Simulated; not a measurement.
# RbCl: Seebeck coefficient of electrons by LDA and PBE

RbCl in the cubic space group Fm3̄m, with a = 6.548 Å. The same cell, computed in Quantum ESPRESSO with LDA and PBE; rigid bands, constant relaxation time.

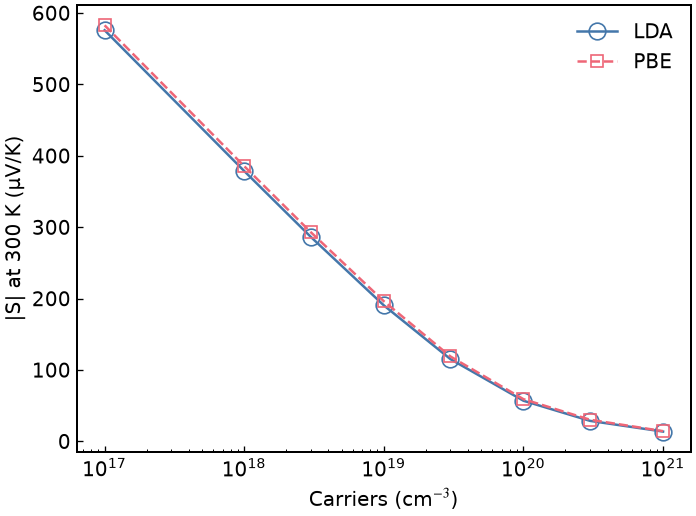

| functional | gap (eV) | |S| at 10²⁰ cm⁻³ (µV/K) |
| --- | --- | --- |
| LDA | 4.60 | 57 |
| PBE | 5.05 | 59 |

The gap ranges from 4.60 to 5.05 eV, but |S| of electrons at 10²⁰ cm⁻³ differs by only 2 µV/K: with one kind of carrier S depends on the shape of its own band edge, not on the gap. A crystal with so wide a gap can hardly be doped like this; the curves show what its bands alone would give.

Measured cost of this study's runs, whether or not they are used above (Quantum ESPRESSO's pw.x, RbCl, 2 atoms, cutoff 58 Ry), all on 4 MPI ranks of Intel Xeon 6975P-C (Granite Rapids), shared host:

| run | level | k-mesh | dense mesh | wall time |
| --- | --- | --- | --- | --- |
| SCF | LDA | 6×6×6 | – | 3.7 s |
| states at fixed density | LDA | 14×14×14 | 14×14×14 | 15 s |
| bands at fixed density | LDA | – | – | 18 s |
| SCF | PBE | 6×6×6 | – | 4.3 s |
| states at fixed density | PBE | 14×14×14 | 14×14×14 | 17 s |
| bands at fixed density | PBE | – | – | 18 s |

Each time is that of one step. Some steps read the files of earlier runs, which need not all be listed here.

[This study's Quantum ESPRESSO runs used version 7.5.]
